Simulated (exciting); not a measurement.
Two BSE runs for the Zr L₃ edge of ZrPbO3, space group Pm-3m. Run A: exciting, all-electron LAPW+lo, LDA, exchange and screened direct term (singlet BSE), 3×3×3 shifted k points, 32 conduction bands, |G+q| up to 3 bohr⁻¹ (2 in the exchange term), full RPA screening with nempty = 58, Lorentzian half width 0.79 eV. Run B has a fault in its input.

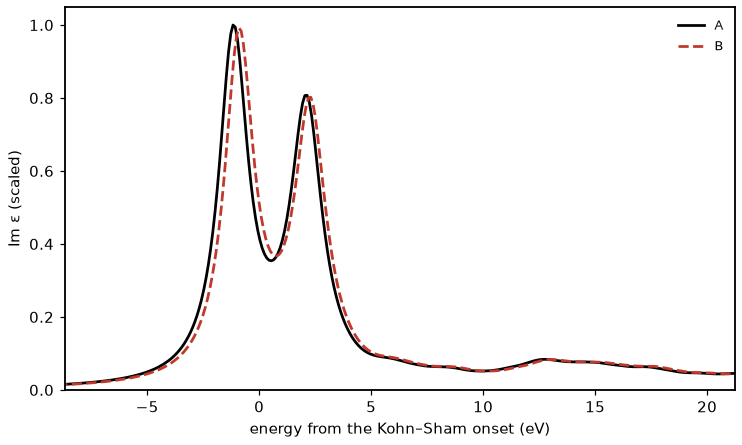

Energy from the Kohn–Sham onset, core level to the lowest empty state found on the meshes used; one zero for both, scaled to A's maximum.

Question: What most likely went wrong in run B?

The basis cutoff rgkmax is far too low (basis cutoff rgkmax from 7 to 4.5). The spectrum differs from run A by 17 % r.m.s. Moving the earlier curve by +0.2 eV leaves 4 %. The highest maximum lies at -0.9 eV (0.99), against -1.2 eV (1.00). The first bright state moves from -1.16 to -0.90 eV. The lowest bare transition of this run lies at 0.39 eV, against 0.21. A small basis shifts bands and core levels against each other. Other settings could leave a like mark; this is the change that was made.

Wall times in the study that this comes from, which may hold more runs than are used here (exciting, LDA, LAPW, ZrPbO3, 5 atoms), on shared hosts:

| run | k-mesh | empty bands | hardware | runs | wall time |
| --- | --- | --- | --- | --- | --- |
| SCF | 4×4×4 | – | 2 MPI ranks of Arm Neoverse V1 | 2 | 93 s to 1.7 min each |
| core-level BSE | 3×3×3 | 32 | 2 MPI ranks of Arm Neoverse V1 | 1 | 16 min |
| independent-particle core spectrum, from stored matrix elements | 3×3×3 | 32 | 2 threads of Arm Neoverse V1 | 1 | 3 s |
| core-level BSE without the direct term, from stored matrix elements | 3×3×3 | 32 | 2 threads of Arm Neoverse V1 | 1 | 42 s |
| core-level BSE without exchange, from stored matrix elements | 3×3×3 | 32 | 2 threads of Arm Neoverse V1 | 1 | 42 s |
| SCF (altered settings) | 4×4×4 | – | 2 MPI ranks of Arm Neoverse V1 | 1 | 40 s |
| core-level BSE (altered settings) | 3×3×3 | 32 | 2 MPI ranks of Arm Neoverse V1 | 1 | 14 min |

Each time is that of one step. Some steps read the files of earlier runs, which need not all be listed here.

[Hosts, paths, dates, database ids (printed as entryN), source tags and the programs' standing remarks are cut or masked in the printed files.]
